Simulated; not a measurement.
System: LiSi2B3, space group I4/mmm, 6 atoms in the cell.

```cif
data_structure
_symmetry_space_group_name_H-M 'I4/mmm'
_symmetry_Int_Tables_number 139
_cell_length_a 3.2518
_cell_length_b 3.2518
_cell_length_c 12.8753
_cell_angle_alpha 90.000
_cell_angle_beta 90.000
_cell_angle_gamma 90.000
_cell_volume 136.15
loop_
_atom_site_label
_atom_site_type_symbol
_atom_site_symmetry_multiplicity
_atom_site_Wyckoff_symbol
_atom_site_fract_x
_atom_site_fract_y
_atom_site_fract_z
_atom_site_occupancy
Li1 Li 2 a 0.00000 0.00000 0.00000 1
Si1 Si 4 e 0.50000 0.50000 0.14836 1
B1 B 4 d 0.00000 0.50000 0.25000 1
B2 B 2 b 0.50000 0.50000 0.00000 1
```

Computed with an electronic-structure code: DFT PBE, scalar-relativistic, plane waves, PAW, no spin polarisation, 16×16×16 k mesh, 420 eV cutoff, Gaussian smearing of 0.1 eV.

Predict the main features of the band structure and density of states. The path is Γ–X–P–N–Γ–M–S|S0–Γ|X–R|G–M.

A metal: 3 bands cross the Fermi level along this path. Bands cross the Fermi level on Γ–X, P–N, N–Γ, M–S, S0–Γ and G–M, and not on X–P, Γ–M and X–R. At M the nearest levels lie 1.14 eV below and 0.85 eV above the Fermi level. The density of states at the Fermi level is about 1.4 per eV and cell (mean within 0.25 eV), or 0.23 per atom.

The structure is an invented one, so it need not be a known or stable phase.

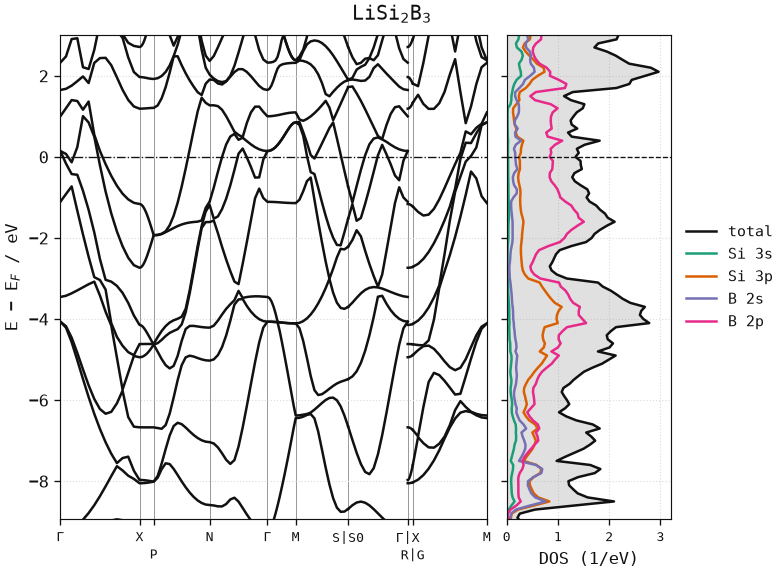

Band structure and density of states. Energies are counted from the Fermi level. The partial curves are projected on Löwdin-orthogonalised atomic shells.

Timing: the PBE single point behind this (6 atoms in its input) took 58 s of wall time on one thread of AMD EPYC 9R45 (Zen 5), with a peak memory of 0.96 GiB. Launch command: `dft run input.yaml --threads 1 --pin off --max-ram 2560MiB --backend cpu --events-out ev --progress --plain --runs-dir out`. The host was shared with other jobs. The program was a development build.
